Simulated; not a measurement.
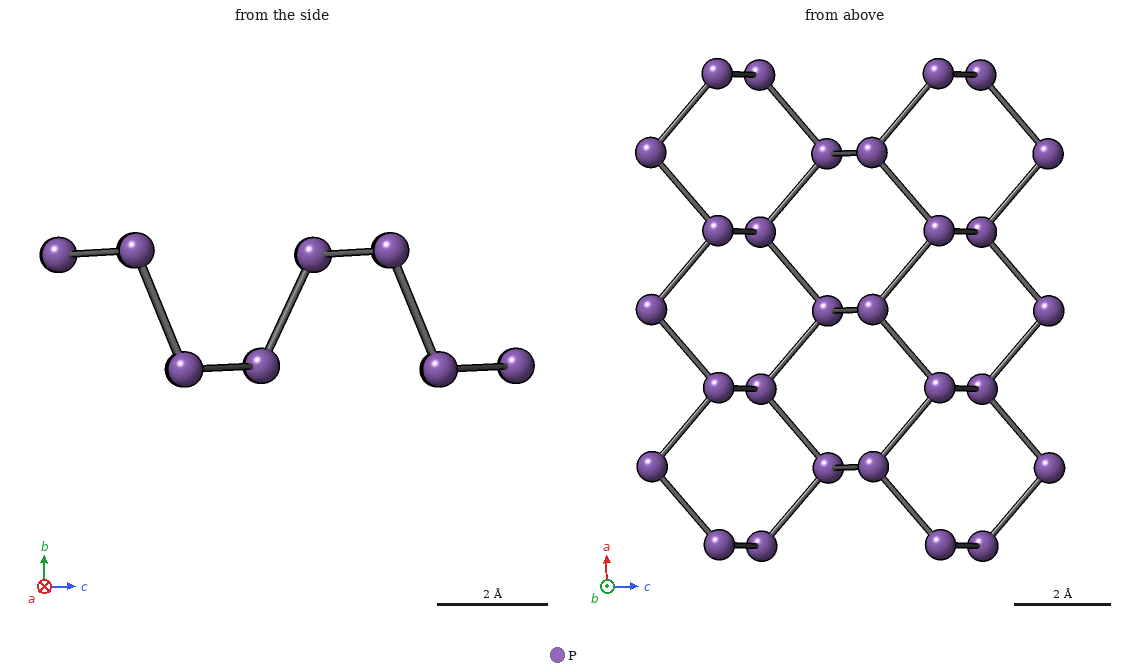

A ball-and-stick picture of a periodic sheet, seen from the side and from above. The surface normal points up in side views; the vacuum is left out. 3×2 cells are drawn in the plane, with atoms at the edges repeated.

The cell holds 4 P.

What is the slab's thickness, atom centre to atom centre?

About 2.2 Å from the lowest to the highest atom.

State the number of planes and their content from above.

Two planes: P / P.

How is it built?

P is coordinated by three P in a trigonal pyramidal arrangement at about 2.2 to 2.3 Å. The bonds build P layers parallel to the surface.

Starting structure: a structure listed in the Materials Project. The cell was then strained or its atoms displaced on purpose. It was run through an electronic-structure code as a DFT input.

At this level of theory the run's own cell isn't at rest (forces up to 1.1 eV/Å), so its distances can differ from those at equilibrium, the more so the softer the solid.

Run time: the r2SCAN single point behind this (4 atoms in its input) took 3 min of wall time on one thread of AMD EPYC (Zen 3), with a peak memory of 1.4 GiB. The host was shared, so the time is rough. The program was a development build.
